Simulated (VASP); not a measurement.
# Core-hole spectrum of NiO2, part 4 of 5

What does the core hole do to the absorption edge in NiO2? The cell has space group P-3m1, a computed entry that need not be the common form of this compound. The start is a computed cell from the Materials Project.

VASP 6.6.1, plane waves and PAW; the level of theory is named at each step.

Still holding for the runs below: The magnetic state follows from one typed start and may not be the lowest.

So far. Step 3 (K edge, Wyckoff site O d, full hole): The smoothed xx curve reaches a tenth of its top at about 516 eV.

### Step 4. K edge, Wyckoff site O d, no hole

This step: supercell core-hole method, LDA, no hole, spin-polarised from an antiferromagnetic start, DFT+U (Ni d 5 eV); plane waves and PAW (O, Ni, O) (VASP 6.6.1).

With CLZ = 0 the final states feel no hole, which shows what the hole does. NBANDS covers the range above the edge.

The input, INCAR:

```
SYSTEM = NiO2
PREC = Accurate
ENCUT = 400
EDIFF = 1E-06
NELM = 100
ISMEAR = 0
SIGMA = 0.05
LREAL = .FALSE.
ALGO = Normal
GGA = CA
NBANDS = 120
ISPIN = 2
MAGMOM = 0 2 2 -2 -2 0 0 0 0 0 0 0
LDAU = .TRUE.
LDAUTYPE = 2
LDAUL = -1 2 -1
LDAUU = 0 5 0
LDAUJ = 0 0 0
LDAUPRINT = 1
LASPH = .TRUE.
LMAXMIX = 4
LWAVE = .FALSE.
LCHARG = .FALSE.
KPAR = 4
ICORELEVEL = 2
CLNT = 1
CLN = 1
CLL = 0
CLZ = 0
CH_LSPEC = .TRUE.
CH_NEDOS = 1500
CH_SIGMA = 0.5
```

The input, POSCAR:

```
NiO2
1.0
   -1.3993909325      2.4238161948      4.6182730000
    1.3993909325     -2.4238161948      4.6182730000
    5.5975637300      0.0000000000      0.0000000000
O Ni O
1 4 7
Direct
    0.9803138333      0.3136471667      0.6666666666
    0.7500000000      0.7500000000      0.5000000000
    0.2500000000      0.2500000000      0.0000000000
    0.2500000000      0.2500000000      0.5000000000
    0.7500000000      0.7500000000      0.0000000000
    0.4803138334      0.8136471666      0.1666666667
    0.4803138334      0.8136471667      0.6666666666
    0.9803138334      0.3136471667      0.1666666666
    0.5196861666      0.1863528334      0.3333333333
    0.0196861666      0.6863528334      0.8333333334
    0.0196861666      0.6863528334      0.3333333333
    0.5196861666      0.1863528333      0.8333333333
```

The input, KPOINTS:

```
Automatic mesh
0
Gamma
4 4 3
0 0 0
```

Potentials, in the order of the species: O, Ni and O (PBE family, release 64).

On the command line:

```
mpirun -np 8 vasp_std
```

Log:

```text
[banner, memory and clock lines left out]
running    8 mpi-ranks, on    1 nodes
 distrk:  each k-point on    2 cores,    4 groups
 distr:  one band on    1 cores,    2 groups

 POSCAR found type information on POSCAR O NiO
 POSCAR found :  3 types and      12 ions
 [... a notice as in an earlier step ...]

 [... a notice as in an earlier step ...]

 LDA part: xc-table for (Slater(with rela. corr.)+CA(PZ))
 , standard interpolation
 [... a notice as in an earlier step ...]

 POSCAR, INCAR and KPOINTS ok, starting setup
 FFT: planning ... GRIDC
 FFT: planning ... GRID_SOFT
 FFT: planning ... GRID
 WAVECAR not read
 entering main loop
       N       E                     dE             d eps       ncg     rms          rms(c)
DAV:   1     0.817559459617E+03    0.81756E+03   -0.26144E+04 12608   0.746E+02
DAV:   2     0.342348926670E+02   -0.78332E+03   -0.66503E+03 12496   0.234E+02
DAV:   3    -0.855828877536E+02   -0.11982E+03   -0.11086E+03 13984   0.967E+01
DAV:   4    -0.899507626588E+02   -0.43679E+01   -0.43310E+01 14392   0.193E+01
DAV:   5    -0.899917709723E+02   -0.41008E-01   -0.40993E-01 17312   0.176E+00    0.752E+01
DAV:   6    -0.106633623397E+03   -0.16642E+02   -0.65317E+01 17336   0.132E+02    0.121E+02
DAV:   7    -0.670907386505E+02    0.39543E+02   -0.32615E+01 15104   0.739E+01    0.394E+01
DAV:   8    -0.669885772390E+02    0.10216E+00   -0.59624E+00 15128   0.241E+01    0.129E+01
DAV:   9    -0.686478830071E+02   -0.16593E+01   -0.24076E+00 15928   0.996E+00    0.779E+00
DAV:  10    -0.695107664598E+02   -0.86288E+00   -0.86596E-01 15672   0.596E+00    0.439E+00
DAV:  11    -0.697671983337E+02   -0.25643E+00   -0.62886E-01 16408   0.625E+00    0.193E+00
DAV:  12    -0.698317890496E+02   -0.64591E-01   -0.45441E-01 14272   0.248E+00    0.986E-01
DAV:  13    -0.698366521885E+02   -0.48631E-02   -0.23248E-02 15144   0.108E+00    0.465E-01
DAV:  14    -0.698373511521E+02   -0.69896E-03   -0.75854E-03 15456   0.811E-01    0.366E-01
DAV:  15    -0.698374021752E+02   -0.51023E-04   -0.18242E-03 14344   0.466E-01    0.182E-01
DAV:  16    -0.698374618382E+02   -0.59663E-04   -0.64149E-04 14440   0.181E-01    0.108E-01
DAV:  17    -0.698374711844E+02   -0.93462E-05   -0.22570E-04 14600   0.875E-02    0.662E-02
DAV:  18    -0.698374851023E+02   -0.13918E-04   -0.34074E-05 14400   0.508E-02    0.332E-02
DAV:  19    -0.698374875788E+02   -0.24765E-05   -0.11657E-05 15936   0.185E-02    0.195E-02
DAV:  20    -0.698374882607E+02   -0.68184E-06   -0.41856E-06 12264   0.176E-02
   1 F= -.69837488E+02 E0= -.69837488E+02  d E =-.473765E-18  mag=    -0.0000
 Starting Core_Hole_Spec
 Ending Core_Hole_Spec
```

The job ended after 72 s (8 MPI ranks of AMD EPYC 9R45, shared host; peak memory 2.2 GiB).

Parts of OUTCAR (step 4):

```text
The static configuration has the point symmetry C_1h.

 Found     26 irreducible k-points:

   NELECT =      88.0000    total number of electrons

atom =   2  type =  2  l = 2

 onsite density matrix

spin component  1

  0.8480  0.0000  0.0000 -0.1816  0.0000
  0.0000  0.7588  0.0001 -0.0000 -0.1818
  0.0000  0.0001  0.9858  0.0000  0.0001
 -0.1816 -0.0000  0.0000  0.7590 -0.0000
  0.0000 -0.1818  0.0001 -0.0000  0.8478

spin component  2

  0.8479 -0.0000 -0.0000 -0.1817  0.0000
 -0.0000  0.7587  0.0001 -0.0000 -0.1818
 -0.0000  0.0001  0.9857 -0.0000  0.0001
 -0.1817 -0.0000 -0.0000  0.7589 -0.0000
  0.0000 -0.1818  0.0001 -0.0000  0.8478

 occupancies and eigenvectors

  o =  0.6161  v =  0.0000  0.0000  0.0000  0.0000  0.0000  0.0456  0.7845 -0.0002  0.0582  0.6156      0.0000  0.0000  0.0000  0.0000  0.0000  0.0000  0.0000  0.0000  0.0000  0.0000
  o =  0.6162  v =  0.0109  0.7866 -0.0002  0.0140  0.6173  0.0000  0.0000  0.0000  0.0000  0.0000      0.0000  0.0000  0.0000  0.0000  0.0000  0.0000  0.0000  0.0000  0.0000  0.0000
  o =  0.6164  v =  0.0000  0.0000  0.0000  0.0000  0.0000 -0.6156  0.0581 -0.0000 -0.7846  0.0457      0.0000  0.0000  0.0000  0.0000  0.0000  0.0000  0.0000  0.0000  0.0000  0.0000
  o =  0.6165  v = -0.6172  0.0139  0.0000 -0.7866  0.0110  0.0000  0.0000  0.0000  0.0000  0.0000      0.0000  0.0000  0.0000  0.0000  0.0000  0.0000  0.0000  0.0000  0.0000  0.0000
  o =  0.9857  v =  0.0000  0.0000  0.0000  0.0000  0.0000 -0.0001  0.0022  1.0000  0.0001 -0.0024      0.0000  0.0000  0.0000  0.0000  0.0000  0.0000  0.0000  0.0000  0.0000  0.0000
  o =  0.9858  v = -0.0011  0.0020  1.0000  0.0009 -0.0022  0.0000  0.0000  0.0000  0.0000  0.0000      0.0000  0.0000  0.0000  0.0000  0.0000  0.0000  0.0000  0.0000  0.0000  0.0000
  o =  0.9904  v =  0.0000  0.0000  0.0000  0.0000  0.0000 -0.0986  0.6125 -0.0033  0.0773 -0.7805      0.0000  0.0000  0.0000  0.0000  0.0000  0.0000  0.0000  0.0000  0.0000  0.0000
  o =  0.9904  v =  0.0000  0.0000  0.0000  0.0000  0.0000  0.7805  0.0774 -0.0003 -0.6124 -0.0986      0.0000  0.0000  0.0000  0.0000  0.0000  0.0000  0.0000  0.0000  0.0000  0.0000
  o =  0.9905  v =  0.1274  0.6092 -0.0026 -0.1000 -0.7763  0.0000  0.0000  0.0000  0.0000  0.0000      0.0000  0.0000  0.0000  0.0000  0.0000  0.0000  0.0000  0.0000  0.0000  0.0000
  o =  0.9905  v =  0.7763 -0.0999  0.0019 -0.6092  0.1274  0.0000  0.0000  0.0000  0.0000  0.0000      0.0000  0.0000  0.0000  0.0000  0.0000  0.0000  0.0000  0.0000  0.0000  0.0000

atom =   3  type =  2  l = 2

 onsite density matrix

spin component  1

  0.8480  0.0000  0.0000 -0.1816  0.0000
  0.0000  0.7589  0.0001 -0.0000 -0.1818
  0.0000  0.0001  0.9858  0.0000  0.0001
 -0.1816 -0.0000  0.0000  0.7590 -0.0000
  0.0000 -0.1818  0.0001 -0.0000  0.8478

spin component  2

  0.8479  0.0000  0.0000 -0.1817  0.0000
  0.0000  0.7587  0.0001 -0.0000 -0.1818
  0.0000  0.0001  0.9857 -0.0000  0.0001
 -0.1817 -0.0000 -0.0000  0.7589 -0.0000
  0.0000 -0.1818  0.0001 -0.0000  0.8478

 occupancies and eigenvectors

  o =  0.6161  v =  0.0000  0.0000  0.0000  0.0000  0.0000  0.0257  0.7860 -0.0002  0.0329  0.6168      0.0000  0.0000  0.0000  0.0000  0.0000  0.0000  0.0000  0.0000  0.0000  0.0000
  o =  0.6162  v =  0.0033 -0.7867  0.0002  0.0042 -0.6174  0.0000  0.0000  0.0000  0.0000  0.0000      0.0000  0.0000  0.0000  0.0000  0.0000  0.0000  0.0000  0.0000  0.0000  0.0000
  o =  0.6164  v =  0.0000  0.0000  0.0000  0.0000  0.0000 -0.6167  0.0328 -0.0000 -0.7861  0.0258      0.0000  0.0000  0.0000  0.0000  0.0000  0.0000  0.0000  0.0000  0.0000  0.0000
  o =  0.6165  v = -0.6173 -0.0042  0.0000 -0.7867 -0.0033  0.0000  0.0000  0.0000  0.0000  0.0000      0.0000  0.0000  0.0000  0.0000  0.0000  0.0000  0.0000  0.0000  0.0000  0.0000
  o =  0.9857  v =  0.0000  0.0000  0.0000  0.0000  0.0000 -0.0004  0.0022  1.0000  0.0003 -0.0024      0.0000  0.0000  0.0000  0.0000  0.0000  0.0000  0.0000  0.0000  0.0000  0.0000
  o =  0.9858  v = -0.0014  0.0018  1.0000  0.0011 -0.0019  0.0000  0.0000  0.0000  0.0000  0.0000      0.0000  0.0000  0.0000  0.0000  0.0000  0.0000  0.0000  0.0000  0.0000  0.0000
  o =  0.9904  v =  0.0000  0.0000  0.0000  0.0000  0.0000 -0.1189  0.6102 -0.0032  0.0932 -0.7777      0.0000  0.0000  0.0000  0.0000  0.0000  0.0000  0.0000  0.0000  0.0000  0.0000
  o =  0.9904  v =  0.0000  0.0000  0.0000  0.0000  0.0000  0.7777  0.0933  0.0001 -0.6102 -0.1188      0.0000  0.0000  0.0000  0.0000  0.0000  0.0000  0.0000  0.0000  0.0000  0.0000
  o =  0.9905  v = -0.1303 -0.6088  0.0022  0.1023  0.7758  0.0000  0.0000  0.0000  0.0000  0.0000      0.0000  0.0000  0.0000  0.0000  0.0000  0.0000  0.0000  0.0000  0.0000  0.0000
  o =  0.9905  v =  0.7759 -0.1022  0.0022 -0.6088  0.1303  0.0000  0.0000  0.0000  0.0000  0.0000      0.0000  0.0000  0.0000  0.0000  0.0000  0.0000  0.0000  0.0000  0.0000  0.0000

atom =   4  type =  2  l = 2

 onsite density matrix

spin component  1

  0.8479  0.0000 -0.0000 -0.1817  0.0000
  0.0000  0.7587  0.0001 -0.0000 -0.1818
 -0.0000  0.0001  0.9857 -0.0000  0.0001
 -0.1817 -0.0000 -0.0000  0.7589 -0.0000
  0.0000 -0.1818  0.0001 -0.0000  0.8477

spin component  2

 occupancies and eigenvectors

[...]
o =  0.9905  v =  0.0000  0.0000  0.0000  0.0000  0.0000  0.7788 -0.0872  0.0019 -0.6111  0.1112      0.0000  0.0000  0.0000  0.0000  0.0000  0.0000  0.0000  0.0000  0.0000  0.0000

atom =   5  type =  2  l = 2

 onsite density matrix

spin component  1

spin component  2

 occupancies and eigenvectors

  o =  0.6161  v = -0.0359 -0.7854  0.0002 -0.0459 -0.6163  0.0000  0.0000  0.0000  0.0000  0.0000      0.0000  0.0000  0.0000  0.0000  0.0000  0.0000  0.0000  0.0000  0.0000  0.0000
  o =  0.6162  v =  0.0000  0.0000  0.0000  0.0000  0.0000  0.0068  0.7866 -0.0002  0.0088  0.6173      0.0000  0.0000  0.0000  0.0000  0.0000  0.0000  0.0000  0.0000  0.0000  0.0000
  o =  0.6164  v =  0.6162 -0.0458  0.0000  0.7854 -0.0360  0.0000  0.0000  0.0000  0.0000  0.0000      0.0000  0.0000  0.0000  0.0000  0.0000  0.0000  0.0000  0.0000  0.0000  0.0000
  o =  0.6165  v =  0.0000  0.0000  0.0000  0.0000  0.0000 -0.6173  0.0087  0.0000 -0.7867  0.0069      0.0000  0.0000  0.0000  0.0000  0.0000  0.0000  0.0000  0.0000  0.0000  0.0000
  o =  0.9857  v =  0.0003 -0.0020 -1.0000 -0.0002  0.0022  0.0000  0.0000  0.0000  0.0000  0.0000      0.0000  0.0000  0.0000  0.0000  0.0000  0.0000  0.0000  0.0000  0.0000  0.0000
  o =  0.9858  v =  0.0000  0.0000  0.0000  0.0000  0.0000 -0.0010  0.0019  1.0000  0.0008 -0.0021      0.0000  0.0000  0.0000  0.0000  0.0000  0.0000  0.0000  0.0000  0.0000  0.0000
  o =  0.9904  v =  0.1191 -0.6102  0.0030 -0.0934  0.7776  0.0000  0.0000  0.0000  0.0000  0.0000      0.0000  0.0000  0.0000  0.0000  0.0000  0.0000  0.0000  0.0000  0.0000  0.0000
  o =  0.9904  v =  0.7777  0.0935 -0.0001 -0.6102 -0.1190  0.0000  0.0000  0.0000  0.0000  0.0000      0.0000  0.0000  0.0000  0.0000  0.0000  0.0000  0.0000  0.0000  0.0000  0.0000
  o =  0.9905  v =  0.0000  0.0000  0.0000  0.0000  0.0000  0.2763  0.5781 -0.0022 -0.2168 -0.7365      0.0000  0.0000  0.0000  0.0000  0.0000  0.0000  0.0000  0.0000  0.0000  0.0000
  o =  0.9905  v =  0.0000  0.0000  0.0000  0.0000  0.0000  0.7366 -0.2168  0.0022 -0.5780  0.2763      0.0000  0.0000  0.0000  0.0000  0.0000  0.0000  0.0000  0.0000  0.0000  0.0000

 the core state eigenenergies are
   1-  1s   -504.0970
   2-  1s  -8203.1684  2s   -973.2529  2p   -836.1240  3s   -101.4065  3p    -61.7413

   3-  1s  -8203.1675  2s   -973.2521  2p   -836.1231  3s   -101.4058  3p    -61.7407

   4-  1s  -8203.1672  2s   -973.2518  2p   -836.1228  3s   -101.4059  3p    -61.7408

   5-  1s  -8203.1669  2s   -973.2515  2p   -836.1225  3s   -101.4056  3p    -61.7405

   6-  1s   -504.0971
   7-  1s   -504.0972
   8-  1s   -504.0972
   9-  1s   -504.0972
  10-  1s   -504.0972
  11-  1s   -504.0971
  12-  1s   -504.0972

 E-fermi :   2.0422

 spin component 1
 k-point     1 :       0.0000    0.0000    0.0000
  band No.  band energies     occupation
    ...
     40       0.7243      1.00000
     41       0.7243      1.00000
     42       1.2069      1.00000
     43       1.2075      1.00000
     44       1.5295      1.00000
     45       3.5966      0.00000
     46       3.6346      0.00000
     47       3.6349      0.00000
     48       4.1278      0.00000
     49       4.1283      0.00000
    ...

 k-point     2 :       0.2500    0.0000    0.0000
  band No.  band energies     occupation
    ...
     40       0.8013      1.00000
     41       0.8953      1.00000
     42       0.9220      1.00000
     43       1.1589      1.00000
     44       1.6512      1.00000
     45       3.5164      0.00000
     46       3.5456      0.00000
     47       3.6283      0.00000
     48       3.8087      0.00000
     49       3.8842      0.00000
    ...

 k-point     3 :       0.5000    0.0000    0.0000
  band No.  band energies     occupation
    ...
     40       0.8582      1.00000
     41       1.0152      1.00000
     42       1.0153      1.00000
     43       1.2885      1.00000
     44       1.2885      1.00000
     45       3.3686      0.00000
     46       3.3686      0.00000
     47       3.4560      0.00000
     48       3.4560      0.00000
     49       3.7122      0.00000
    ...

 k-point     4 :       0.0000    0.2500    0.0000
  band No.  band energies     occupation
    ...
     40       0.8666      1.00000
     41       0.9699      1.00000
     42       1.1630      1.00000
     43       1.1918      1.00000
     44       1.6498      1.00000
     45       3.2357      0.00000
     46       3.4761      0.00000
     47       3.6786      0.00000
     48       3.7955      0.00000
     49       3.9073      0.00000
    ...

  Total      -21.0734931    -21.1109093    -16.2152327     -0.0146000      0.0019123     -0.0015832
  in kB     -269.4255545   -269.9039219   -207.3124767     -0.1866621      0.0244482     -0.0202414
  external PRESSURE =    -248.8806510 kB  Pullay stress =       0.0000000 kB

 POSITION                                       TOTAL-FORCE (eV/Angst)
 -----------------------------------------------------------------------------------
      2.79878      1.61588      5.97587        -0.000498      0.001477      1.118659
      2.79878      0.00000      6.92741         0.000047     -0.000025      0.000027
      0.00000      0.00000      2.30914         0.000016     -0.000006      0.000038
      2.79878      0.00000      2.30914        -0.000017      0.000034     -0.000012
      0.00000      0.00000      6.92741        -0.000039     -0.000000     -0.000026
      1.39939     -0.80794      5.97587        -0.000474      0.001539      1.118684
      4.19817     -0.80794      5.97587        -0.000469      0.001506      1.118643
     -0.00000      1.61588      5.97587        -0.000495      0.001497      1.118821
      1.39939      0.80794      3.26068         0.000477     -0.001481     -1.118647
      5.59756     -1.61588      3.26068         0.000449     -0.001515     -1.118666
      2.79878     -1.61588      3.26068         0.000506     -0.001514     -1.118698
      4.19817      0.80794      3.26068         0.000497     -0.001512     -1.118822
 -----------------------------------------------------------------------------------
    total drift:                                0.000021     -0.000021     -0.000027

  FREE ENERGIE OF THE ION-ELECTRON SYSTEM (eV)
  ---------------------------------------------------
  free  energy   TOTEN  =       -69.8374882607 eV

  energy  without entropy=      -69.8374882607  energy(sigma->0) =      -69.83748826

[... 8 parts as in an earlier step ...]

[... 8 further parts left out ...]
```

This step gave:

| Quantity | Value |
| --- | --- |
| free energy (TOTEN) | -69.8375 eV |
| Fermi energy | 2.042 eV |
| pressure | -24.89 GPa |

The imaginary dielectric function times 10^5 has structure finer than the step of the table below, so its rows give means over 2.5 eV, whole bins alone (the curve runs from 514 to 559 eV). Peaks (eV: height): xx 518.54: 133, 532.37: 68.1, 553.80: 23.2; yy 518.54: 134, 532.37: 68.7; zz 518.22: 134, 531.73: 53.3, 543.53: 21.5.

Smoothed further by a Gaussian, to a width of roughly 1 to 1.2 eV in all; heights scale with one over the cell volume; the energy axis is the program's own, and the fall at its high end is where NBANDS ends. Imaginary dielectric function times 10^5 against photon energy; means over each step:

| photon energy (eV) | xx | yy | zz |
| --- | --- | --- | --- |
| 517.5 | 50.1 | 49.9 | 59.5 |
| 520.0 | 28.9 | 29.0 | 13.3 |
| 522.5 | 1.4e-4 | 3.6e-4 | 4.8e-4 |
| 525.0 | 1.12 | 1.04 | 1.10 |
| 527.5 | 10.7 | 11.0 | 11.0 |
| 530.0 | 29.0 | 28.8 | 20.2 |
| 532.5 | 53.2 | 53.2 | 38.2 |
| 535.0 | 17.3 | 17.1 | 29.8 |
| 537.5 | 13.7 | 14.0 | 11.0 |
| 540.0 | 11.4 | 11.3 | 5.69 |
| 542.5 | 7.36 | 7.53 | 15.0 |
| 545.0 | 6.58 | 6.28 | 15.7 |
| 547.5 | 5.89 | 5.92 | 10.0 |
| 550.0 | 8.04 | 7.79 | 13.0 |
| 552.5 | 15.6 | 16.1 | 9.35 |
| 555.0 | 12.4 | 11.6 | 5.92 |
| 557.5 | 0.0344 | 0.0424 | 0.0240 |

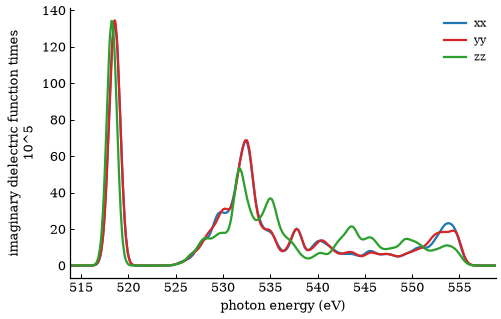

Imaginary dielectric function times 10^5, plotted against photon energy.

The smoothed xx curve reaches a tenth of its top at about 517 eV.

[end of part 4 of 5]

[Lines on the potential files, build, host, timing and source positions are cut from VASP's logs without a mark.]

[Logs are printed without paths, hosts, clocks, repeated set-up lines and the standing remarks that a program may print on its own settings, such as how far it seeks lower states.]

[Hosts, paths, dates, database ids (printed as entryN), source tags and the programs' standing remarks are cut or masked in the printed files.]
